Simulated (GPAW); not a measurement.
# Angle-resolved view of bilayer T-SnBr2

Aim: the bands that angle-resolved photoemission would see on bilayer T-SnBr2, and the vacuum level. Spin–orbit coupling is left out of the bands unless a step names it.

Main program and level: GPAW 26.7.0; DFT, PBEsol, PAW datasets of GPAW, plane waves, scalar-relativistic.

## 1. Starting point

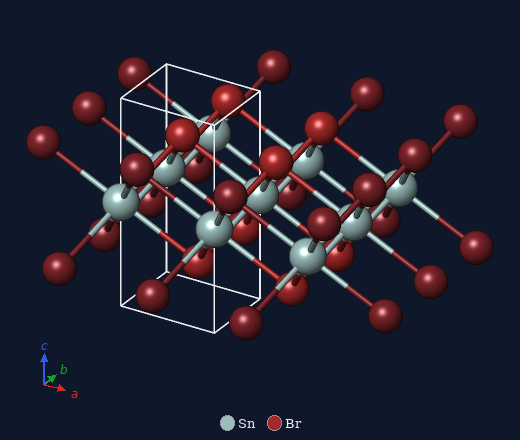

Start, viewed slightly off an axis; tin teal, bromine red. 2×2×1 cells are drawn. Some periodic images of atoms are drawn too.

As a file:

```xyz
3
Lattice="4.3298 0.0000 0.0000 -2.1649 3.7497 0.0000 0.0000 0.0000 6.5599" Properties=species:S:1:pos:R:3 pbc="T T T"
Sn    0.0000    0.0000    3.2800
Br    0.0000    2.4998    4.9528
Br    2.1649    1.2499    1.6072
```

## 2. The crystal that the slab is cut from

The crystal itself, as given and without relaxation, is the reference for what the surface changes.

File run.py:

```python
import json
import numpy as np
from ase import Atoms
from ase.parallel import paropen
from gpaw import GPAW, PW, FermiDirac, Mixer, MixerDif, setup_paths

setup_paths.insert(0, '.')
atoms = Atoms(['Sn', 'Br', 'Br'],
              cell=[[4.32981, 0.0, 0.0], [-2.164905, 3.749725, 0.0], [0.0, 0.0, 6.559905]],
              scaled_positions=[[0.0, 0.0, 0.5], [0.333333, 0.666667, 0.755004], [0.666667, 0.333333, 0.244996]],
              pbc=(True, True, True))
params = dict(mode=PW(420),
              xc='PBEsol',
              kpts={'size': (6, 6, 4), 'gamma': True},
              occupations=FermiDirac(0.02),
              nbands=-4,
              maxiter=200,
              txt='gs.txt')
atoms.calc = calc = GPAW(**params)
atoms.get_potential_energy()
ef = calc.get_fermi_level()
nk, ns = len(calc.get_ibz_k_points()), calc.get_number_of_spins()
out = dict(free=atoms.get_potential_energy(force_consistent=True), ef=ef, nel=calc.get_number_of_electrons(), cell=atoms.cell[:], frac=atoms.get_scaled_positions(wrap=False),
           eig=[[calc.get_eigenvalues(k, s) for k in range(nk)] for s in range(ns)], forces=atoms.get_forces(apply_constraint=False))
with paropen('out.json', 'w') as f:
    json.dump(out, f, default=lambda a: a.tolist())
```

Launch:

```console
gpaw-setup -f PBEsol Sn > setup.log
gpaw-setup -f PBEsol Br > setup.log
OMP_NUM_THREADS=1 mpirun -n 4 gpaw python run.py > run.log
```

Numbers of over 12 decimals in the logs are rounded to 6 here.

Log:

```text
__  _  _
 | _ |_)|_||  |
 |__||  | ||/\| - 26.7.0

units:  Angstrom and eV
cores:  4
OpenMP: True

Versions:

Paths:

Git-hashes:

OMP_NUM_THREADS: 1

Environment variables:
  GPAW_CPUPY:          False
  GPAW_DEBUG:          False
  GPAW_MPI_BACKEND:    cgpaw
  GPAW_MPI_OPTIONS:    None
  GPAW_NO_C_EXTENSION: False
  GPAW_NO_GPU_MPI:     False
  GPAW_TRACE:          False
  GPAW_USE_GPUS:       False

Input parameters:
  mode=PW(ecut=420.0),
  kpts=MonkhorstPack(size=(6, 6, 4), gamma=True),
  maxiter=200,
  nbands=-4,
  occupations=Occupations(name='fermi-dirac', width=0.02, fixmagmom=False),
  xc=XC(name='PBEsol')

Diagonalizing LCAO Hamiltonian
Converting LCAO to pw mode

         Br

       Sn

             Br

Atoms  # Å, Bohr magnetons
|   | symbol |         x |        y |        z |    initial magnetic moments |
|---|--------|-----------|----------|----------|-----------------------------|
| 0 |     Sn |  0.000000 | 0.000000 | 3.279952 | ( 0.0000,  0.0000,  0.0000) |
| 1 |     Br | -0.000002 | 2.499818 | 4.952755 | ( 0.0000,  0.0000,  0.0000) |
| 2 |     Br |  2.164907 | 1.249907 | 1.607150 | ( 0.0000,  0.0000,  0.0000) |

Unit cell  # Å
| periodic |         x |        y |        z |  lengths |     angles |
|----------|-----------|----------|----------|----------|------------|
|      yes |  4.329810 | 0.000000 | 0.000000 | 4.329810 |  90.000000 |
|      yes | -2.164905 | 3.749725 | 0.000000 | 4.329810 |  90.000000 |
|      yes |  0.000000 | 0.000000 | 6.559905 | 6.559905 | 120.000003 |

Number of symmetries: 2
Symmetry operations  # r_c * U_cc + t_c -> r_c
|   | kind |            matrix            |
|---|------|------------------------------|
| 0 |  E   |  1, 0, 0,  0, 1, 0,  0, 0, 1 |
| 1 |  i   | -1, 0, 0,  0,-1, 0,  0, 0,-1 |

BZ-sampling:
  Number of BZ points: 144
  Number of IBZ points: 76

  Monkhorst-Pack size: [6, 6, 4]
  Monkhorst-Pack shift: [0.083333, 0.083333, 0.125]

K-points  # in reciprocal-cell coordinates
|     |                                coordinates |     weight |
|-----|--------------------------------------------|------------|
|   0 | (  0.00000000,   0.00000000,   0.00000000) | 0.00694444 |
|   1 | (  0.00000000,   0.00000000,   0.25000000) | 0.01388889 |
|   2 | (  0.00000000,   0.00000000,   0.50000000) | 0.00694444 |
|   3 | (  0.00000000,   0.16666667,  -0.25000000) | 0.01388889 |
|   4 | (  0.00000000,   0.16666667,   0.00000000) | 0.01388889 |
|   5 | (  0.00000000,   0.16666667,   0.25000000) | 0.01388889 |
|   6 | (  0.00000000,   0.16666667,   0.50000000) | 0.01388889 |
|   7 | (  0.00000000,   0.33333333,  -0.25000000) | 0.01388889 |
|   8 | (  0.00000000,   0.33333333,   0.00000000) | 0.01388889 |
|   9 | (  0.00000000,   0.33333333,   0.25000000) | 0.01388889 |
| ... |                                            |            |
|  75 | (  0.50000000,   0.50000000,   0.50000000) | 0.00694444 |

Plane wave coefficients: 2098
Cutoff: 420.0 eV

Spin-components: 1 (collinear spins)
Bands:           18
Projectors:      16
Spin-degeneracy: 2
Datatype:        complex128

  Storage: CPU
  Wave functions: 44_979_840 bytes (11_244_960 per core)
  Projectors: 57_474_240 bytes (14_368_560 per core)

Parallelization:
  kpt:    4
  domain: 1
  band:   1

Density:
  Valence electrons: 28.0
  Components: 1
  Grid points: [21 21 32]
  Charge: 0.0  # |e|

Potential:
  Grid points: [21 21 32]

species:
  Sn:
    name:    Tin
    Z:       50.0
    valence: 14
    core:    36
    charge:  0.0  # [|e|]
    compensation charges:
      type: gauss
      rc: 0.38  # [Å]
      lmax: 2
    cutoffs:
      filter: 2.23  # [Å]
      core: 2.35  # [Å]
    projectors
    | kind |    occ | energy [eV] | rcut [Å] |
    |------|--------|-------------|----------|
    |   5s |  2.000 |     -10.584 |    1.201 |
    |   5p |  2.000 |      -3.711 |    1.270 |
    |   4d | 10.000 |     -25.798 |    1.185 |
    |    s |        |      16.628 |    1.201 |
    |    p |        |      23.501 |    1.270 |
    |    d |        |       1.413 |    1.185 |

    Using partial waves for Sn as LCAO basis

  Br:
    name:    Bromine
    Z:       35.0
    valence: 7
    core:    28
    charge:  0.0  # [|e|]
    compensation charges:
      type: gauss
      rc: 0.35  # [Å]
      lmax: 2
    cutoffs:
      filter: 1.98  # [Å]
      core: 2.38  # [Å]
    projectors
    | kind |    occ | energy [eV] | rcut [Å] |
    |------|--------|-------------|----------|
    |   4s |  2.000 |     -20.120 |    1.111 |
    |   4p |  5.000 |      -7.856 |    1.111 |
    |    s |        |       7.091 |    1.111 |
    |    p |        |      19.355 |    1.111 |
    |    d |        |       0.000 |    1.111 |

    Using partial waves for Br as LCAO basis

Reference energy: -309646.616473  # eV

eigensolver:
  PPCG
  Converge bands: occupied
  niter=2

density mixing:
  MSR1-Mixer
  Pratt-step length: 0.05
  Maximum mixing coefficient: 0.75
  Old densities: 10
  SVD Regularization: 0.005
  Good broyden scale: 1.0
  Trust region scale: 1.0
  Backstep threshold: 4.0
  History deletion threshold: 6.0
  Fourier metric: weight=20.0, sigma=0.015

occupation numbers:
  Fermi-Dirac:
    width: 0.0200  # eV

poisson solver:
  ecut: 3360.0  # eV

xc functional:
  name: PBEsol with 2 nearest neighbor stencil

Initialization done in: 1.093 s

convergence criteria:
- Maximum [total energy] change in last 3 cyles: 0.0005 eV / valence electron
- Maximum integral of absolute [dens]ity change: 0.0001 electrons / valence electron
- Maximum integral of absolute [eigenst]ate change: 4e-08 eV^2 / valence electron
maximum number of iterations: 200

SCF iterations
|iter     |     time |      energy | eigst |  dens |
|---------|----------|-------------|-------|-------|
|iter:   1|       0s |  -10.477036 | -0.25 |       |
|iter:   2|       1s |  -10.412171 | -2.04 | -1.33 |
|iter:   3|       3s |  -10.207313 | -1.87 | -1.38 |
|iter:   4|       4s |  -10.205813 | -3.73 | -1.89 |
|iter:   5|       5s |  -10.206539c| -4.60 | -2.31 |
|iter:   6|       7s |  -10.206557c| -5.81 | -3.25 |
|iter:   7|       8s |  -10.206559c| -7.07 | -3.76 |
|iter:   8|       9s |  -10.206559c| -8.09c| -4.37c|

Converged in 8 steps
SCF loop duration: 10.051 s (1.256 s/step)
Energy contributions relative to reference atoms: (reference = -309646.616473)

Energy contributions:
  Kinetic:          13.645851
  Coulomb:         -15.067659
  Zero:             -0.013518
  External:          0.000000
  Xc:               -8.771233
  Entropy:           0.000000
  Spinorbit:         0.000000
  ----------------------------
  Free energy:     -10.206559
  Extrapolated:    -10.206559

dipole moment: (-7.376475, -12.776427, -0.000006)  # |e|*Ang

Fermi level: 2.617
Eigenvalues  # (at kpt = [0.000, 0.000, 0.000])
| band index |      eig [eV] | occ [0-2] |
|------------|---------------|-----------|
|          0 |       -19.186 |     2.000 |
|        ... |               |           |
|          6 |       -12.408 |     2.000 |
|          7 |        -4.590 |     2.000 |
|          8 |        -0.241 |     2.000 |
|          9 |        -0.241 |     2.000 |
|         10 |        -0.204 |     2.000 |
|         11 |        -0.204 |     2.000 |
|         12 |         0.161 |     2.000 |
|         13 |         0.381 |     2.000 |
|         14 |         3.600 |     0.000 |
|         15 |         5.037 |     0.000 |
|         16 |         5.037 |     0.000 |
|         17 |         8.259 |     0.000 |

Gap: 1.821 eV
Transition (v -> c):
  (s=0, k=57, n=13, [0.33, 0.33, 0.50]) -> (s=0, k=2, n=14, [0.00, 0.00, 0.50])
Direct/indirect transitions are different
Direct gap: 2.023 eV
Transition at: (s=0, k=2, n=13, [0.00, 0.00, 0.50])

Forces  # eV/Ang
|        x |        y |        z |
|----------|----------|----------|
|  0.00000 |  0.00000 |  0.00000 |  # Sn   0
|  0.00001 | -0.00000 | -0.14583 |  # Br   1
| -0.00001 |  0.00000 |  0.14583 |  # Br   2

Force computation time: 0.090  # s
```

Wall time 13 s (4 MPI ranks of Arm Neoverse V1, shared host); 52 s of CPU time.

Numbers from this step:

```
free energy       : -10.21 eV
Fermi energy      : 2.617 eV
gap on the k-mesh : 1.821 eV
```

At this level the gap is 1.82 eV on the k-mesh of the self-consistent run, which can miss the band edges.

(Continued in part 2 of 4.)

[Logs are printed without paths, hosts, clocks, repeated set-up lines and the standing remarks that a program may print on its own settings, such as how far it seeks lower states.]

[Hosts, paths, dates, database ids (printed as entryN), source tags and the programs' standing remarks are cut or masked in the printed files.]

[Maps of the electrostatic potential energy from the unnamed code leave out the sawtooth potential of an applied field or a dipole correction, so their vacuum need not be flat; work functions include it.]
